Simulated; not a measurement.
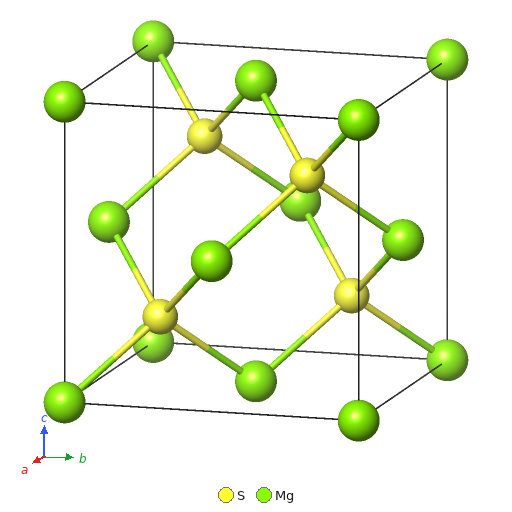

System: MgS, space group F-43m (No. 216). The picture shows the conventional cell.

The given structure:
```xyz
2
Lattice="0.0000 2.8331 2.8331 2.8331 0.0000 2.8331 2.8331 2.8331 0.0000" Properties=species:S:1:pos:R:3 pbc="T T T"
S     1.4166    1.4166    1.4166
Mg    0.0000    0.0000    0.0000
```

Calculation: all-electron LAPW DFT, no spin polarisation; energies at scaled volumes of the given cell, shape and fractions fixed, counted from the fit's minimum, third-order Birch-Murnaghan fit. Level: PBE.

k mesh 8×8×8; occupations Fermi–Dirac; smearing width 0.05 eV; potentials all electron LAPW, scalar relativistic; program settings basis error eV/atom 0.0005.

What does the calculation give for the energy and pressure against volume? The volume takes the values 21.38, 21.83, 22.29, 22.74, 23.20, 23.65, 24.10 Å³/atom.

A third-order Birch–Murnaghan fit gives V0 = 23.12 Å³/atom, B0 = 55.1 GPa and B′ = 4.1. The energy is 25.81 meV/atom at volume 21.38 Å³/atom and 6.73 meV/atom at 24.10 Å³/atom; the lowest computed point is at volume 23.20 Å³/atom (0.04 meV/atom), in a single well. The pressure falls from 5.07 GPa at volume 21.38 Å³/atom to −2.11 GPa at 24.10 Å³/atom, and changes sign near 23.12 Å³/atom.

```csv
volume (Å³/atom),energy (meV/atom),pressure (GPa)
21.38,25.81,5.07
21.83,13.61,3.55
22.29,5.51,2.18
22.74,1.10,0.94
23.20,0.04,-0.18
23.65,2.01,-1.19
24.10,6.73,-2.11
```

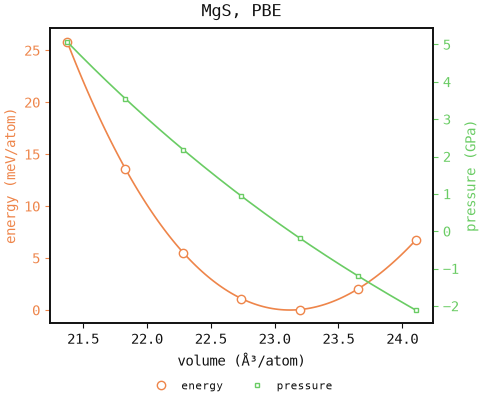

Timing: the PBE equation of state behind this (2 atoms in its input) took 60 s of wall time on one thread of Arm Neoverse V1. The host was shared with other jobs. The program was a development build.
